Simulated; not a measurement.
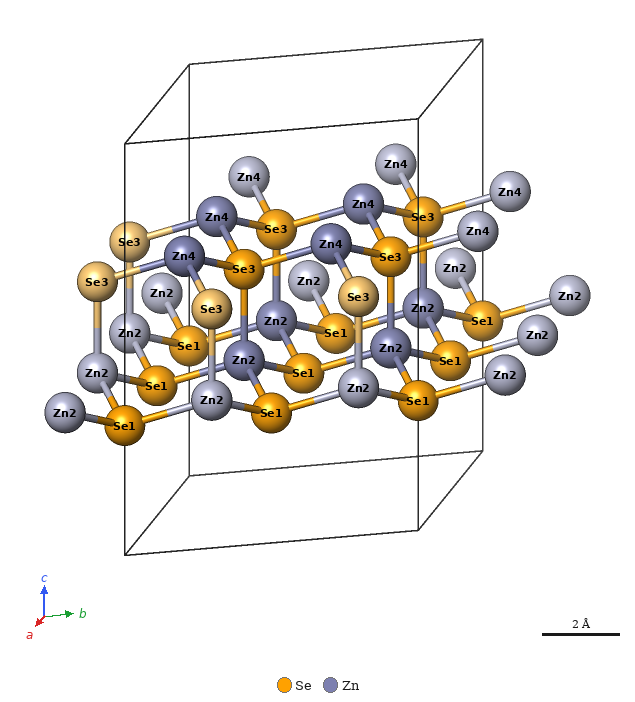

The structure as given in the input (ball-and-stick view of the 2 × 2 repeat of the cell, with the vacuum cut short, seen slightly off an axis; neighbours outside the cell are drawn fainter; atoms are numbered from 1 in the order of the input). An atom can appear more than once, as a periodic image. Near neighbours in the periodic cell (some may lie outside the picture): Se has 3 Zn at 2.45 Å; Zn has 4 Se at 2.45 Å; Se has 4 Zn at 2.45 Å; Zn has 3 Se at 2.45 Å.

## Single-point calculation, with input and output: ZnSe

- system: ZnSe (slab, 4 atoms in the cell)
- method: DFT r2SCAN, scalar-relativistic, plane waves, PAW, no spin polarisation

The structure derives from an entry of the Crystallography Open Database. It belongs to a series of runs on one base structure; here: repeats removed: 2. Figures and captions count atoms from 1; the log counts them from 0 in places.

### Log
```
Engine: dft, aarch64-unknown-linux-gnu
Pseudopotentials: kind: paw
Pseudopotential: Se, paw, valence charge 16, recommended cutoff 500 eV (meta_gga), Se.paw
Pseudopotential: Zn, paw, valence charge 12, recommended cutoff 500 eV (meta_gga), Zn.paw
Functional definition: r2SCAN
  parameter k0 = 0.174
  parameter k1 = 0.065
  parameter a1 = 4.9479
  exchange = r2scan_x(k0 = k0, k1 = k1, a1 = a1)
  correlation = r2scan_c
Crystal: 4 atoms, lattice volume = 265.351 Å³
Basis set: ecut = 500 eV, 6795 PW (Γ), exchange–correlation on 120×120×576 points (64 copies of the dense FFT grid, shifted against one another)
Bands: 34, of which v1, the nominal top of the filled ones, is band 28 counted from 1 (27 counted from 0)
Symmetry: 6 space group operations
Space group: P3m1 (ITA 156), of the structure as read, at distance tolerance 6.4e-5 Å
k-points: 12 of 81 (time reversal used)
Non-local potential: Se, projectors of the file, l = 0: 2, l = 1: 2, l = 2: 3, l = 3: 1
Non-local potential: Zn, projectors of the file, l = 0: 2, l = 1: 2, l = 2: 3, l = 3: 1
PAW form: soft (Blöchl's): semilocal exchange-correlation on the pseudo side does not see the compensation charge
PAW frozen core: Se, regenerated for the run's functional (the file was generated under x = pbe(κ = 0.804, μ = 0.2195149727645171), c = pbe(β = 0.06672455060314922))
PAW frozen core: Zn, regenerated for the run's functional (the file was generated under x = pbe(κ = 0.804, μ = 0.2195149727645171), c = pbe(β = 0.06672455060314922))
PAW one-centre angular grid: Se, 590 points (default); XC on 160 Gauss nodes
PAW one-centre angular grid: Zn, 590 points (default); XC on 261 of its mesh's 2673 points in the sphere
Initial density: superposition of atomic densities (neutral atoms: chi_scale 0, normalization atom), corrected by the library's trained network
Initial wavefunctions: pseudopotential atomic-orbital guess
Functional: x = r2scan, c = r2scan; τ floored in thin density (d = 2e-4 eV/Å³)
SCF iter   1: F=—  HF=-17609.470816 eV  |F-HF|=—  |Δ(HF+E_count)|=         —  Δρ=9.39e-3  dr2=4.31e-1  dr2_τ=9.72e-3  ethr=1.77e-3  p=0.218 e·Å  D=1.49e-1 V/Å  ΔV_dip=-2.84 eV  dr2_dipole=1.49e-1  V_vac-E_F(+/−)=3.21/6.05 eV  ⟨swp⟩=9.7  Hψ=2066  notcnv=0  defer=3
efield: sawtooth ramp at fractional position 0.9800 (placed from the atoms, in the widest stretch of the axis that holds none; the zero of the levels goes with the place), width 0.0400; the density the first Hamiltonian is built on has a dipole p = 0.218 e·Å; the dipole correction subtracts the counter field D = 1.49e-1 V/Å, which shifts the + side's vacuum level by -2.84 eV against the − side's; the planar-averaged density in the ramp window peaks in size at 2.4e-5 e/Å³
preconditioner: auto → Resta (q_TF=auto, 2.105 Å⁻¹)  ε∞=2.6  [insulator: Δε(μ)=0.873 eV  Ē_g=10.930 eV  σ=0.050 eV  W_gap=1.00  n_scr=54 (ndim 8)  ℏωp=13.7 eV  f_vac=0.620  D(μ)=0.00/eV (n_scr^D=0)  ε∞_Penn≈2.6  vacuum switching on, ρ_ref=8.7e-3 e/Å³]
SCF iter   2: F=—  HF=-17609.470789 eV  |F-HF|=—  |Δ(HF+E_count)|=   2.65e-5  Δρ=5.18e-3  dr2=8.03e-1  dr2_τ=4.14e-3  ethr=7.69e-4  p=0.360 e·Å  D=2.45e-1 V/Å  ΔV_dip=-4.68 eV  dr2_dipole=3.67e-1  V_vac-E_F(+/−)=1.88/6.56 eV  ⟨swp⟩=2.9  Hψ=775  notcnv=0  defer=18
preconditioner: auto → LDOS  [metal: Δε(μ)=0.032 eV  Ē_g=10.347 eV  σ=0.050 eV  W_gap=0.35  n_scr=54 (ndim 8)  ℏωp=13.7 eV  f_vac=0.620  D(μ)=1.63/eV (n_scr^D=6)  β→1.0]
SCF iter   3: F=—  HF=-17609.406140 eV  |F-HF|=—  |Δ(HF+E_count)|=   6.46e-2  Δρ=1.42e-3  dr2=2.80e-2  dr2_τ=1.36e-4  ethr=7.69e-4  p=0.276 e·Å  D=1.88e-1 V/Å  ΔV_dip=-3.59 eV  dr2_dipole=1.10e-2  V_vac-E_F(+/−)=2.61/6.20 eV  ⟨swp⟩=2.2  Hψ=577  notcnv=0  defer=12
SCF iter   4: F=—  HF=-17609.402588 eV  |F-HF|=—  |Δ(HF+E_count)|=   3.55e-3  Δρ=1.34e-3  dr2=7.10e-3  dr2_τ=2.67e-5  ethr=5.01e-5  p=0.284 e·Å  D=1.94e-1 V/Å  ΔV_dip=-3.70 eV  dr2_dipole=2.44e-3  V_vac-E_F(+/−)=2.51/6.21 eV  ⟨swp⟩=2.0  Hψ=708  notcnv=0  defer=15
SCF iter   5: F=—  HF=-17609.401536 eV  |F-HF|=—  |Δ(HF+E_count)|=   1.05e-3  Δρ=3.32e-4  dr2=3.21e-4  dr2_τ=4.14e-6  ethr=1.27e-5  p=0.295 e·Å  D=2.01e-1 V/Å  ΔV_dip=-3.84 eV  dr2_dipole=4.36e-5  V_vac-E_F(+/−)=2.41/6.24 eV  ⟨swp⟩=2.0  Hψ=675  notcnv=0  defer=16
SCF iter   6: F=—  HF=-17609.401494 eV  |F-HF|=—  |Δ(HF+E_count)|=   4.14e-5  Δρ=1.12e-4  dr2=1.55e-4  dr2_τ=3.70e-7  ethr=5.73e-7  p=0.295 e·Å  D=2.01e-1 V/Å  ΔV_dip=-3.84 eV  dr2_dipole=5.04e-5  V_vac-E_F(+/−)=2.40/6.23 eV  ⟨swp⟩=2.0  Hψ=630  notcnv=0  defer=16
SCF iter   7: F=—  HF=-17609.401498 eV  |F-HF|=—  |Δ(HF+E_count)|=   3.31e-6  Δρ=2.47e-5  dr2=2.97e-6  dr2_τ=6.69e-8  ethr=2.77e-7  p=0.294 e·Å  D=2.00e-1 V/Å  ΔV_dip=-3.82 eV  dr2_dipole=9.99e-7  V_vac-E_F(+/−)=2.40/6.23 eV  ⟨swp⟩=1.8  Hψ=438  notcnv=0  defer=16
SCF iter   8: F=—  HF=-17609.401573 eV  |F-HF|=—  |Δ(HF+E_count)|=   7.55e-5  Δρ=9.88e-6  dr2=2.74e-6  dr2_τ=9.69e-9  ethr=5.30e-9  p=0.294 e·Å  D=2.00e-1 V/Å  ΔV_dip=-3.82 eV  dr2_dipole=1.74e-6  V_vac-E_F(+/−)=2.40/6.22 eV  ⟨swp⟩=2.0  Hψ=624  notcnv=0  defer=16
SCF iter   9: F=-17609.401574 eV  HF=-17609.401574 eV  |F-HF|=8.81e-8  |Δ(HF+E_count)|=   4.52e-7  Δρ=3.86e-6  dr2=8.13e-8  dr2_τ=7.22e-10  ethr=1.79e-10  p=0.294 e·Å  D=2.01e-1 V/Å  ΔV_dip=-3.83 eV  dr2_dipole=2.92e-10  V_vac-E_F(+/−)=2.39/6.22 eV  ⟨swp⟩=16.8  Hψ=3461  notcnv=0
SCF 1 converged in 9 iterations: F = -17609.401574 eV  dr2 = 8.13e-8
  greatest PAW one-centre occupation: 1.000 electrons in one spin orbital (limit 2), on the Se atom at site 0 (counted from 0), in its partial waves of l = 2
WARN: The output density's exchange-correlation potential varies sharply where the density is thin. Do not read a vacuum level from v_tot or v_xc, or from such a field of the output density. On a cell that repeats whose density bears no net charge and no dipole along the vacuum's axis use v_es (v_loc + v_h of the components); under efield.dipole_correction with no amplitude use v_es + v_field, which holds any external_charges[].barrier, or the levels of the report's work_function block, which leave it out; under a non-zero efield.amplitude the vacuum is tilted and has no level; on a cell that repeats and bears such a dipole with no correction it is tilted too, and efield.dipole_correction with no amplitude gives each side of its ramp a level where efield: is served; in a cell that repeats whose density bears a net charge (total_charge, or a fill off its count) it is curved and has none; of a slab under crystal.periodic whose density bears no net charge use v_es, which has a level on each side, short of where the two are joined; of another it falls or rises all the way out and has none; of a slab beside external_charges read slab_vacuum_level instead, which it has where they leave it neutral. The grid or the basis barely resolves most such structure, and the values can differ between equally converged runs; as a rule a tighter scf.convergence.dr2_threshold does not remove it. Where the density itself ripples (under the LDA too) a higher basis.ecutwfc lessens it. The files hold the spikes' plane waves up to the density's cutoff. Files: v_tot_of_output_density and the like, and their columns of v_z.tsv (output.write_potential); v_xc_of_output_density and the like, and their columns of v_comp_z.tsv (output.write_potential_components). Measured: with its Gaussian average of σ = 0.25 Å subtracted twice, the exchange-correlation potential is over 0.1 eV at 320 of the grid points where the equally averaged density (valence and model cores) is under 1e-3 e/Å³, and 0.251 eV at the most among them, at an averaged density of 3.2e-9 e/Å³. The input density's (outcome.potential() and, of a run that writes arrays, v_tot and v_xc) is over 0.1 eV, so measured, at 2741 points of its own thin density, 1.19 eV at the most. See output.write_potential in the manual, Limitations
SCF converged after 9 iterations
Free energy (F): -17609.401574 eV
Harris-Foulkes:  -17609.401574 eV  (|F-HF|=8.81e-8)
Internal energy: -17609.401574 eV  (E = F + TS)
E sigma→0 (E₀):  -17609.401574 eV
Entropy (-TS):   -0.000000 eV (-0.000 meV/atom)
Fermi energy:    -0.232526 eV
Dipole field:    D = 0.200644 V/Å  (p = 0.294228 e·Å, saw-weighted, corrected)
Work function:   Φ+ = 2.3938 eV   Φ− = 6.2239 eV
Levels:          The Fermi level and band energies are counted from a zero that moves with the ramp; work functions are not
--- Per-component energies (eV) ---
  E_band       = -1233.989385
  E_kinetic    = 495.695293
  E_local      = -39316.622598  (includes V_loc(G=0)·N_el)
  E_nonlocal   = 45.378304
  E_hartree    = 19123.800262
  E_xc         = -442.239518
  E_vxc        = -316.049487  (∫ρ·V_xc dr)
  E_paw        = -7550.217551  (= ΣΔE_a)
  E_vpaw       = -407.257533  (= ΣTr[D̂ρ^β])
  E_aug_tail   = -0.000490  (compensation charges beyond the density's cutoff)
  E_vtau       = 16.567276  (kinetic-family band-sum trace: ∫τ·v_τ [+ j·A + Jᵃ·Aᵃ] dr)
  E_efield     = 0.029517  (sawtooth field / dipole correction)
  E_vefield    = 0.715381  (∫n·V_field dr)
  E_ewald      = 10038.669985
  E_core_change = -3.894778  (= ΣΔE_core)
  E_smearing   = -0.000000  (= −TS)
  E_closure    = -0.000000  (closes the sum)
  Σ components = -17609.401574   (vs F -17609.401574, Δ=0.00e0)
--- Forces (eV/Å), atoms counted from 1 ---
  atom   1  Se     0.00000000    -0.00000000     0.74212392
  atom   2  Zn    -0.00000000     0.00000000    -1.37985724
  atom   3  Se     0.00000000    -0.00000000     1.67203363
  atom   4  Zn    -0.00000000     0.00000000    -1.03414572
  max |Σ_I F_I| component: 1.55e-4 eV/Å
--- Stress (GPa, compression-positive) ---
       -0.941165       0.000000       0.000000
        0.000000      -0.941165      -0.000000
        0.000000       0.000000       0.067541
  P = ⅓ Tr σ = -0.6049 GPa (-6.049 kbar)
--- Band table (eV; the first three rows and the last of 12) ---
  k-point 0: bands = ["-50.0776", "-50.0673", "-50.0673", "-50.0521", "-50.0521", "-47.6181", "-47.6181", "-47.5932", "-47.5932", "-47.5862", "-15.6669", "-13.1055", "-9.1075", "-9.1075", "-8.9539", "-8.8106", "-8.8106", "-7.2442", "-7.1058", "-7.1058", "-6.8592", "-6.8592", "-5.7437", "-2.7946", "-2.7946", "-2.3162", "-0.4037", "-0.4037", "-0.0663", "1.3738", "2.5562", "3.0730", "4.5011", "4.5011"]
  k-point 1: bands = ["-50.0776", "-50.0673", "-50.0673", "-50.0521", "-50.0521", "-47.6181", "-47.6181", "-47.5932", "-47.5932", "-47.5862", "-15.6066", "-13.0434", "-9.1032", "-9.0931", "-8.9405", "-8.8146", "-8.8079", "-7.2380", "-7.0935", "-7.0931", "-6.8697", "-6.8557", "-5.6862", "-3.5837", "-2.9571", "-2.0793", "-1.0980", "-0.5671", "0.0921", "1.8156", "2.8879", "3.4870", "4.1345", "4.8183"]
  k-point 2: bands = ["-50.0775", "-50.0674", "-50.0673", "-50.0521", "-50.0520", "-47.6181", "-47.6180", "-47.5932", "-47.5932", "-47.5861", "-15.4469", "-12.8788", "-9.0811", "-9.0586", "-8.9071", "-8.8190", "-8.7973", "-7.2269", "-7.0645", "-7.0433", "-6.8921", "-6.8418", "-5.6517", "-4.6751", "-3.3294", "-2.5344", "-1.5661", "-0.9427", "0.1554", "2.2747", "3.1631", "3.8851", "4.4031", "5.1967"]
  k-point 11: bands = ["-50.0774", "-50.0674", "-50.0674", "-50.0520", "-50.0519", "-47.6180", "-47.6179", "-47.5933", "-47.5932", "-47.5860", "-15.0189", "-12.4385", "-9.0249", "-8.8968", "-8.8636", "-8.7857", "-8.6060", "-7.1998", "-7.0865", "-6.9522", "-6.8144", "-6.6977", "-6.5699", "-5.3605", "-5.2902", "-3.2789", "-3.0890", "-1.2150", "0.3876", "3.3239", "3.7457", "5.0547", "5.6446", "5.8132"]
```

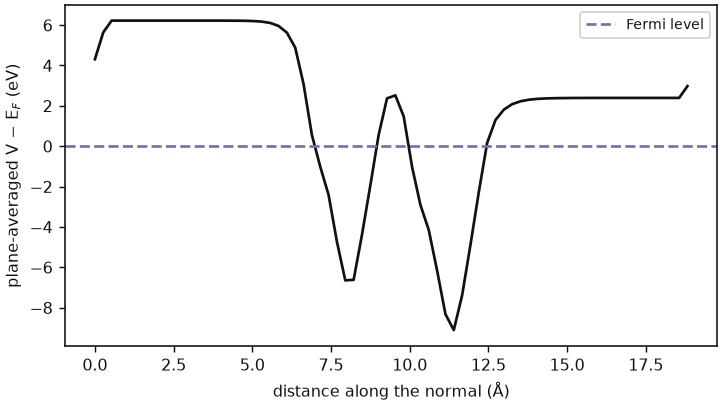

Plane average of the electrostatic potential energy of an electron across the cell, from the Fermi level. The vacuum level lies 2.39 eV above the Fermi level on the upper side and 6.22 eV on the lower.

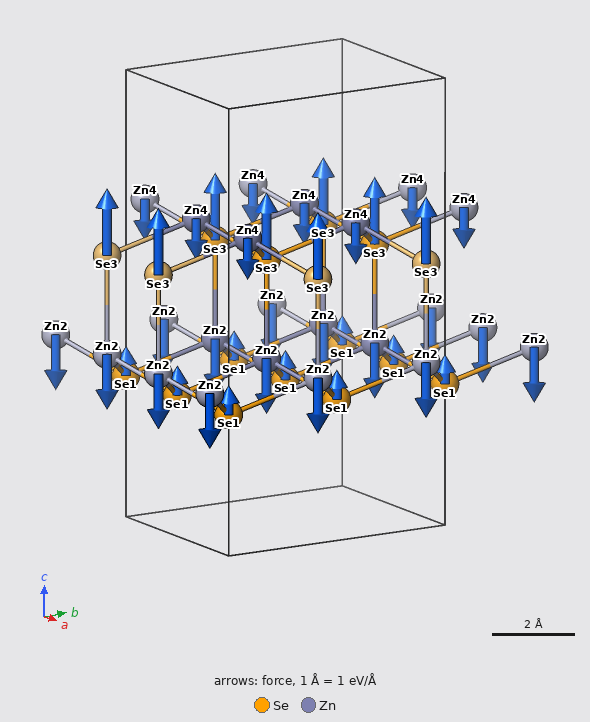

Forces on the atoms as blue arrows (ball-and-stick view of the 2 × 2 repeat of the cell, with the vacuum cut short, seen slightly off an axis; neighbours outside the cell are drawn fainter; atoms are numbered from 1 in the order of the input). The largest act on Se3 (1.67 eV/Å); Zn2 (1.38 eV/Å); Zn4 (1.03 eV/Å); Se1 (0.74 eV/Å). The geometry is not a stationary point of this energy.

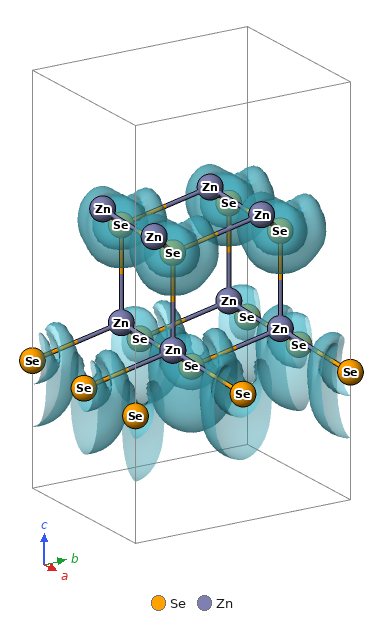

Isosurface of the electron localisation function at 0.75 (cyan), seen slightly off an axis. Only the valence region is drawn (cores and ρ < 0.01 e/Å³ removed). Sticks mark near contacts. Along the contacts the grid gives the following. Zn–Se (2.45 Å): the ELF is about 0.50 at the midpoint. The fields are those of the smooth PAW valence density.

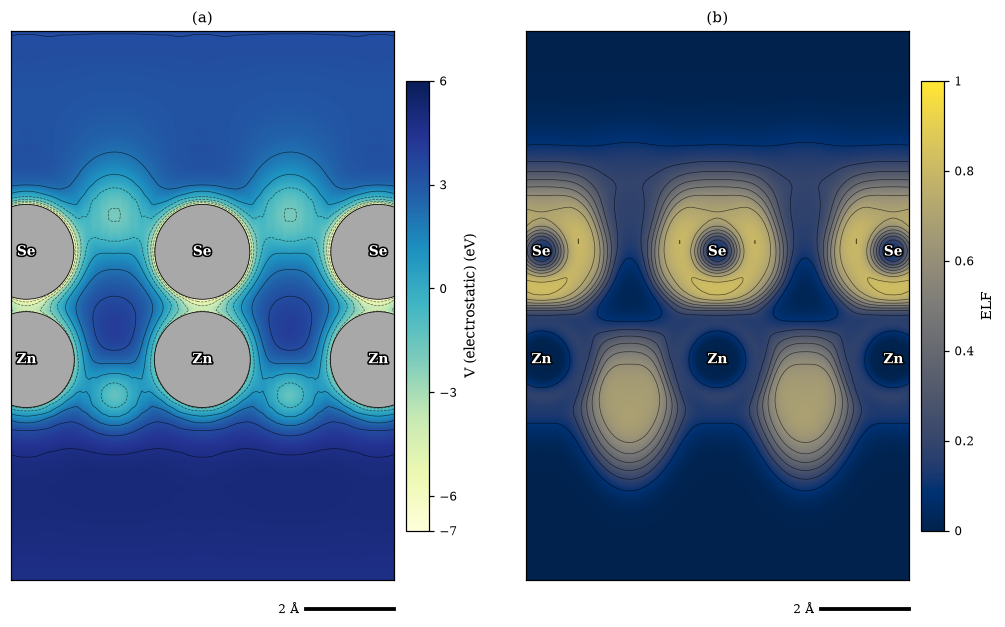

(a) electrostatic potential energy of an electron; (b) ELF on the (11̄0) plane of the calculation cell, a cut from vacuum to vacuum. Grey discs, where drawn, cover atomic cores. Zn–Se (2.45 Å): the ELF is about 0.50 at the midpoint.

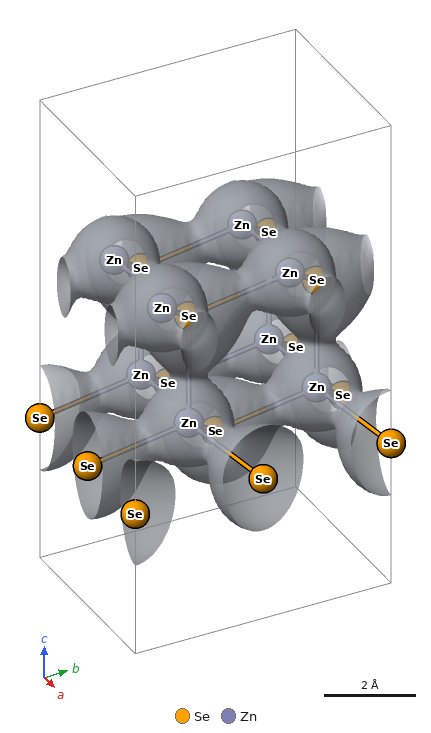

Isosurface of the valence charge density (pseudo) at 0.3 e/Å³ (grey), seen slightly off an axis. Sticks mark near contacts. At this value the density is joined into sheets; it holds about 90 % of the electrons treated as valence. On the grid the lowest density along these lines, outside the cores, is 0.39 e/Å³ (Zn–Se, 2.45 Å).

The run was set up as follows.

### Input file
```yaml
crystal:
  lattice:
    - [4.00638957, 0.0, 0.0]
    - [-2.003194785, 3.4696351451, 0.0]
    - [0.0, 0.0, 19.0890042323]
  atoms:
    - { symbol: Se, position: [0.0, 0.0, 0.3928963454] }
    - { symbol: Zn, position: [0.3333333333, 0.6666666667, 0.4357378072] }
    - { symbol: Se, position: [0.3333333333, 0.6666666667, 0.5642621928] }
    - { symbol: Zn, position: [0.6666666667, 0.3333333333, 0.6071036546] }
basis:
  ecutwfc: 500
kpoints:
  mp_grid: { grid: [9, 9, 1] }
hamiltonian:
  xc: r2scan
scf:
  occupations: { method: gaussian, width: 0.05 }
output:
  forces: true
  stress: true
  eigenvalues: true
  write_density: true
  write_potential: true
  elf: true
  volumetric_format: npy
efield:
  axis: 3
  dipole_correction: true
  ramp_width: 0.04
```

Launch command:
```bash
dft run input.yaml --threads 2 --pin off --max-ram 5120MiB --backend cpu --events-out ev --progress --plain --runs-dir out
```

### Summary

| quantity | value |
| --- | --- |
| outcome | converged |
| electrons treated | 56 |
| free energy | −17609.4016 eV |
| work function, top face | 2.39 eV |
| work function, bottom face | 6.22 eV |
| Fermi energy | −0.233 eV |
| gap on the k-point mesh | 0.34 eV |
| work function (upper face) | 2.39 eV |
| largest force (length of the vector) | 1.672 eV/Å |
| hardware | 2 threads of Arm Neoverse V2, 24 GiB of memory available, shared host |
| wall time | 17 s (CPU time 33 s) |
| peak memory | 0.95 GiB |

### Remarks

The program warns: the exchange-correlation potential is rough where the density is thin.
